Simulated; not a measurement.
Single-point calculation of MoTe2

- system: MoTe2 (6 atoms in the cell)
- method: DFT PBEsol+D3(BJ), scalar-relativistic, plane waves, PAW, PAW set soft_1, no spin polarisation

The structure derives from an entry of the Crystallography Open Database. Figures and captions count atoms from 1; the log counts them from 0 in places.

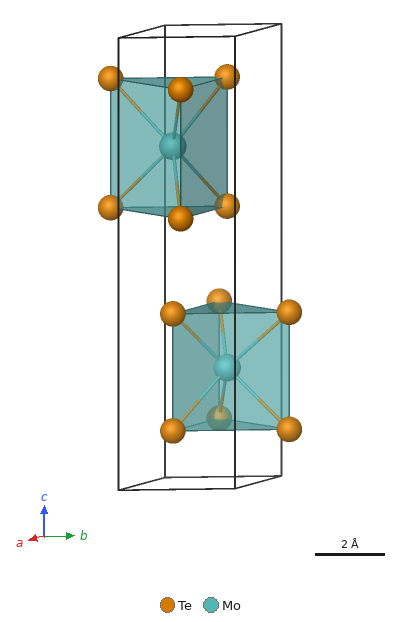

**Figure 1.** The structure as given in the input (polyhedral view of the cell of the calculation, seen at an oblique angle; polyhedra are completed across the faces of the cell).

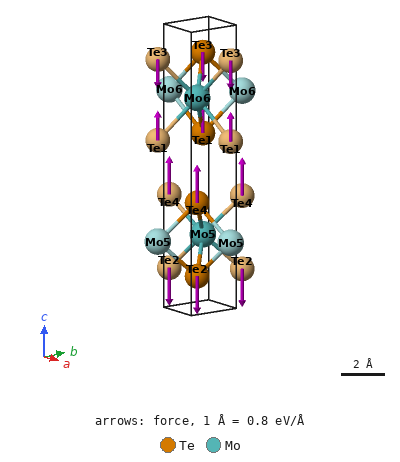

**Figure 2.** Forces on the atoms as pink arrows (ball-and-stick view of the cell of the calculation, seen slightly off an axis; neighbours outside the cell are drawn fainter; atoms are numbered from 1 in the order of the input). The largest act on Te2, Te4 (1.44 eV/Å); Te1, Te3 (1.12 eV/Å). The geometry is not a stationary point of this energy.

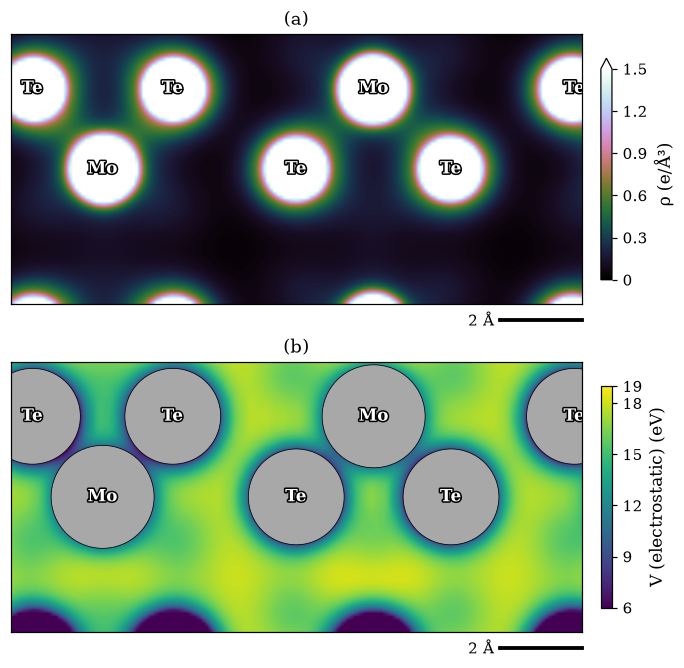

**Figure 3.** (a) valence charge density (pseudo); (b) electrostatic potential energy of an electron on the (110) plane of the conventional cell. Grey discs, where drawn, cover atomic cores. The section cuts through Te and Mo sites. Te–Mo (2.63 Å): ρ at the midpoint is about 0.52 e/Å³. Te–Mo (2.75 Å): ρ is about 0.43 e/Å³ halfway. Away from the nuclei the density in this plane falls to 0.03 e/Å³ at its lowest. Outside the cores the potential energy rises away from the atoms and is highest about 2.1 Å from the nearest atoms; outside the discs it spans about 12 eV, and its zero is arbitrary. Core electrons are frozen (PAW), so the fields are smoothed inside the atomic spheres.

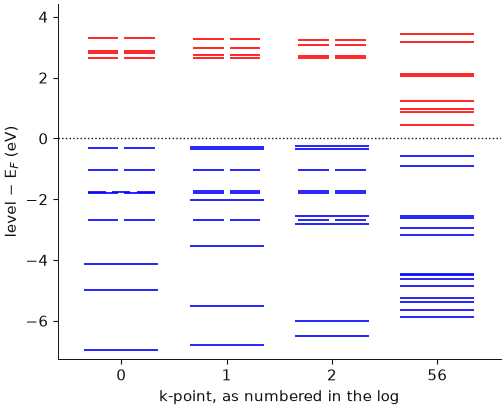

**Figure 4.** Kohn–Sham levels near the Fermi level (dotted) at the few k-points that the log prints; levels within 0.02 eV of each other stand side by side. Among these points the highest filled and lowest empty levels are 0.69 eV apart; the gap on the full mesh, 0.37 eV, has an edge at a point that isn't printed.

The input that produced these results follows, with the program's output.

### The input
```yaml
crystal:
  lattice:
    - [3.4342568898, 0.0, 0.0]
    - [-1.7171284449, 2.9741537097, 0.0]
    - [0.0, 0.0, 13.3392209036]
  atoms:
    - { symbol: Te, position: [0.3333333333, 0.6666666667, 0.6072278465] }
    - { symbol: Te, position: [0.6666666667, 0.3333333333, 0.1205719541] }
    - { symbol: Te, position: [0.3333333333, 0.6666666667, 0.8927721535] }
    - { symbol: Te, position: [0.6666666667, 0.3333333333, 0.3794280459] }
    - { symbol: Mo, position: [0.3333333333, 0.6666666667, 0.25] }
    - { symbol: Mo, position: [0.6666666667, 0.3333333333, 0.75] }
basis:
  ecutwfc: 420
kpoints:
  mp_grid: { grid: [12, 12, 4] }
hamiltonian:
  xc: pbesol
  pseudopotentials: { kind: paw, paw: { folder: soft_1 } }
  dispersion: d3bj
scf:
  occupations: { method: gaussian, width: 0.03 }
output:
  forces: true
  stress: true
  eigenvalues: true
  write_density: true
  write_potential: true
  elf: true
  volumetric_format: npy
```

Run as:
```bash
dft run input.yaml --threads 2 --pin off --max-ram 4096MiB --backend cpu --events-out ev --progress --plain --runs-dir out
```

### What the program printed
```
Warning: [file] the record states the generating functional pbe (its physics header spells it `PBE`), which answers neither for hamiltonian.xc's functional nor for the pbesol family's — results may be inconsistent (PPs are generated against a specific XC)
Warning: [file] the record states the generating functional pbe (its physics header spells it `PBE`), which answers neither for hamiltonian.xc's functional nor for the pbesol family's — results may be inconsistent (PPs are generated against a specific XC)
Engine: dft, aarch64-unknown-linux-gnu
Pseudopotentials: kind: paw
Pseudopotential: Te, paw, valence charge 16, recommended cutoff 420 eV (normal), [file]
Pseudopotential: Mo, paw, valence charge 14, recommended cutoff 420 eV (normal), [file]
Functional definition: PBEsol
  exchange = pbesol_x
  correlation = pbesol_c
Crystal: 6 atoms, lattice volume = 136.247 Å³
Basis set: ecut = 420 eV, 2625 PW (Γ), exchange–correlation on 48×48×180 points (8 copies of the dense FFT grid, shifted against one another)
Bands: 56, of which v1, the nominal top of the filled ones, is band 46 counted from 1 (45 counted from 0)
Symmetry: 12 space group operations
Space group: P-6m2 (ITA 187), of the structure as read, at distance tolerance 5.1e-5 Å
k-points: 57 of 576 (time reversal used)
Non-local potential: Te, projectors of the file, l = 0: 2, l = 1: 2, l = 2: 2, l = 3: 1
Non-local potential: Mo, projectors of the file, l = 0: 3, l = 1: 2, l = 2: 2, l = 3: 1
PAW form: soft (Blöchl's): semilocal exchange-correlation on the pseudo side does not see the compensation charge
PAW frozen core: Te, regenerated for the run's functional, and the local potential with it (the file was generated under x = pbe(κ = 0.804, μ = 0.2195149727645171), c = pbe(β = 0.06672455060314922))
PAW frozen core: Mo, regenerated for the run's functional, and the local potential with it (the file was generated under x = pbe(κ = 0.804, μ = 0.2195149727645171), c = pbe(β = 0.06672455060314922))
PAW one-centre angular grid: Te, 590 points (default); XC on 64 Gauss nodes
PAW one-centre angular grid: Mo, 590 points (default); XC on 64 Gauss nodes
Initial density: superposition of atomic densities (chi_scale 0.1, normalization cell, long waves kept (reshape's long-wave potential 0.02 eV rms))
Initial wavefunctions: pseudopotential atomic-orbital guess
Functional: x = pbesol(κ = 0.804, μ = 0.12345679012345678), c = pbesol(β = 0.046)
SCF iter   1: F=—  HF=-37407.692367 eV  |F-HF|=—  |Δ(HF+E_count)|=         —  Δρ=5.63e-2  dr2=5.89e0  ethr=3.10e-3  ⟨swp⟩=7.6  Hψ=12754  notcnv=0
preconditioner: auto → Resta (q_TF=auto, 2.555 Å⁻¹)  ε∞=6.5  [insulator: Δε(μ)=0.471 eV  Ē_g=8.120 eV  σ=0.030 eV  W_gap=1.00  n_scr=52 (ndim 8)  ℏωp=19.1 eV  f_vac=0.000  D(μ)=0.00/eV (n_scr^D=0)  ε∞_Penn≈6.5]
SCF iter   2: F=—  HF=-37406.570376 eV  |F-HF|=—  |Δ(HF+E_count)|=    1.12e0  Δρ=3.00e-2  dr2=1.60e0  ethr=3.10e-3  ⟨swp⟩=2.0  Hψ=4533  notcnv=0  defer=157
SCF iter   3: F=—  HF=-37406.180558 eV  |F-HF|=—  |Δ(HF+E_count)|=   3.90e-1  Δρ=4.05e-3  dr2=2.04e-2  ethr=1.74e-3  ⟨swp⟩=2.4  Hψ=4599  notcnv=0  defer=157
SCF iter   4: F=—  HF=-37406.179597 eV  |F-HF|=—  |Δ(HF+E_count)|=   9.61e-4  Δρ=1.16e-3  dr2=3.04e-3  ethr=2.22e-5  ⟨swp⟩=2.0  Hψ=5102  notcnv=0  defer=157
SCF iter   5: F=—  HF=-37406.179256 eV  |F-HF|=—  |Δ(HF+E_count)|=   3.41e-4  Δρ=2.79e-4  dr2=1.62e-4  ethr=3.30e-6  ⟨swp⟩=2.0  Hψ=4132  notcnv=0  defer=157
SCF iter   6: F=—  HF=-37406.179271 eV  |F-HF|=—  |Δ(HF+E_count)|=   1.51e-5  Δρ=1.00e-4  dr2=2.42e-5  ethr=1.76e-7  ⟨swp⟩=2.1  Hψ=3679  notcnv=0  defer=157
SCF iter   7: F=—  HF=-37406.179241 eV  |F-HF|=—  |Δ(HF+E_count)|=   2.99e-5  Δρ=1.91e-5  dr2=4.72e-7  ethr=2.63e-8  ⟨swp⟩=2.1  Hψ=3874  notcnv=0  defer=157
SCF iter   8: F=-37406.179241 eV  HF=-37406.179241 eV  |F-HF|=2.91e-8  |Δ(HF+E_count)|=   1.61e-7  Δρ=5.91e-6  dr2=5.47e-8  ethr=1.09e-10  ⟨swp⟩=16.8  Hψ=24730  notcnv=0
SCF 1 converged in 8 iterations: F = -37406.179241 eV  dr2 = 5.47e-8
  greatest PAW one-centre occupation: 0.999 electrons in one spin orbital (limit 2), on the Mo atom at site 4 (counted from 0), in its partial waves of l = 0
SCF converged after 8 iterations
Free energy (F): -37406.179241 eV
Harris-Foulkes:  -37406.179241 eV  (|F-HF|=2.91e-8)
Internal energy: -37406.179241 eV  (E = F + TS)
E sigma→0 (E₀):  -37406.179241 eV
Fermi energy:    14.472160 eV
--- Per-component energies (eV) ---
  E_band       = -1004.602702
  E_kinetic    = 1545.854847
  E_local      = -7904.376425  (includes V_loc(G=0)·N_el)
  E_nonlocal   = 579.221460
  E_hartree    = 3769.717431
  E_xc         = -841.051439
  E_vxc        = -852.181422  (∫ρ·V_xc dr)
  E_paw        = -24686.947323  (= ΣΔE_a)
  E_vpaw       = -1912.554810  (= ΣTr[D̂ρ^β])
  E_aug_tail   = 0.000433  (compensation charges beyond the density's cutoff)
  E_ewald      = -9867.113708
  E_disp       = -3.402362  (pairwise vdW)
  E_core_change = 1.917845  (= ΣΔE_core)
  E_smearing   = -0.000000  (= −TS)
  E_closure    = -0.000000  (closes the sum)
  Σ components = -37406.179241   (vs F -37406.179241, Δ=0.00e0)
--- Forces (eV/Å), atoms counted from 1 ---
  atom   1  Te    -0.00000000    -0.00000000     1.12037503
  atom   2  Te     0.00000000     0.00000000    -1.44257474
  atom   3  Te     0.00000000    -0.00000000    -1.12037503
  atom   4  Te    -0.00000000     0.00000000     1.44257474
  atom   5  Mo     0.00000000    -0.00000000     0.00000000
  atom   6  Mo     0.00000000     0.00000000    -0.00000000
  max |Σ_I F_I| component: 4.16e-17 eV/Å
--- Stress (GPa, compression-positive) ---
        0.532425       0.000000      -0.000000
       -0.000000       0.532425       0.000000
       -0.000000       0.000000       0.730979
  P = ⅓ Tr σ = 0.5986 GPa (5.986 kbar)
--- Band table (eV; the first three rows and the last of 57) ---
  k-point 0: bands = ["-46.6813", "-46.5914", "-22.7772", "-22.7772", "-22.7527", "-22.7527", "-22.7020", "-22.7020", "-22.6871", "-22.6871", "-22.6835", "-22.6679", "-22.5633", "-22.5633", "-22.5568", "-22.5568", "-22.5035", "-22.5035", "-22.4962", "-22.4962", "-22.4925", "-22.4879", "-20.9407", "-20.8078", "-20.7348", "-20.7348", "-20.5811", "-20.5811", "0.3365", "1.1636", "1.2400", "2.1803", "7.5165", "9.4771", "10.3535", "11.7747", "11.7747", "12.6857", "12.6857", "12.7079", "12.7218", "12.7218", "13.4265", "13.4265", "14.1646", "14.1711", "17.1035", "17.1035", "17.2846", "17.2846", "17.3644", "17.3644", "17.7918", "17.7918", "20.0980", "20.5188"]
  k-point 1: bands = ["-46.6813", "-46.5915", "-22.7772", "-22.7772", "-22.7527", "-22.7527", "-22.7020", "-22.7020", "-22.6871", "-22.6871", "-22.6835", "-22.6679", "-22.5633", "-22.5633", "-22.5568", "-22.5568", "-22.5035", "-22.5035", "-22.4962", "-22.4962", "-22.4925", "-22.4879", "-20.9407", "-20.8078", "-20.7348", "-20.7348", "-20.5811", "-20.5811", "0.3584", "0.9501", "1.5182", "2.0839", "7.6816", "8.9581", "10.9371", "11.7747", "11.7747", "12.4523", "12.6798", "12.6798", "12.7284", "12.7284", "13.4258", "13.4258", "14.1384", "14.2005", "17.1080", "17.1080", "17.2230", "17.2230", "17.4552", "17.4552", "17.7564", "17.7564", "20.1314", "20.5765"]
  k-point 2: bands = ["-46.6813", "-46.5915", "-22.7772", "-22.7772", "-22.7527", "-22.7527", "-22.7020", "-22.7020", "-22.6871", "-22.6871", "-22.6835", "-22.6679", "-22.5633", "-22.5633", "-22.5568", "-22.5568", "-22.5035", "-22.5035", "-22.4962", "-22.4962", "-22.4925", "-22.4879", "-20.9407", "-20.8078", "-20.7348", "-20.7348", "-20.5811", "-20.5811", "0.3851", "0.8452", "1.8316", "1.8394", "7.9826", "8.4597", "11.6500", "11.7747", "11.7747", "11.9120", "12.6751", "12.6751", "12.7337", "12.7337", "13.4250", "13.4250", "14.1287", "14.2130", "17.1152", "17.1152", "17.1862", "17.1862", "17.5360", "17.5360", "17.7034", "17.7034", "20.1549", "20.6334"]
  k-point 56: bands = ["-46.6658", "-46.5771", "-22.7945", "-22.7628", "-22.7363", "-22.7360", "-22.7225", "-22.7048", "-22.6951", "-22.6947", "-22.6753", "-22.6502", "-22.5649", "-22.5440", "-22.5415", "-22.5408", "-22.5217", "-22.5152", "-22.5040", "-22.5031", "-22.4813", "-22.4710", "-20.9065", "-20.8314", "-20.8147", "-20.7310", "-20.7092", "-20.6774", "3.1564", "3.3931", "3.7371", "3.7824", "8.5924", "8.8402", "9.0857", "9.2306", "9.6224", "9.8346", "9.9763", "10.0096", "11.3045", "11.5317", "11.8668", "11.9096", "13.5592", "13.8773", "14.9032", "15.3515", "15.4314", "15.6979", "16.5164", "16.5971", "17.6402", "17.9095", "19.0901", "19.2978"]
```

### Summary

| quantity | value |
| --- | --- |
| outcome | converged |
| space group (tolerance 0.01 Å) | P-6m2 (187) |
| electrons treated | 92 |
| free energy | −37406.1792 eV |
| Fermi energy | 14.472 eV |
| gap on the k-point mesh | 0.37 eV |
| pressure | 0.60 GPa |
| largest force (length of the vector) | 1.443 eV/Å |
| hardware | 2 threads of Arm Neoverse N1, 98 GiB of memory available, shared host |
| wall time | 46 s (CPU time 92 s) |
| peak memory | 0.56 GiB |

### Remarks

The program warns: the PAW datasets were made with another functional.
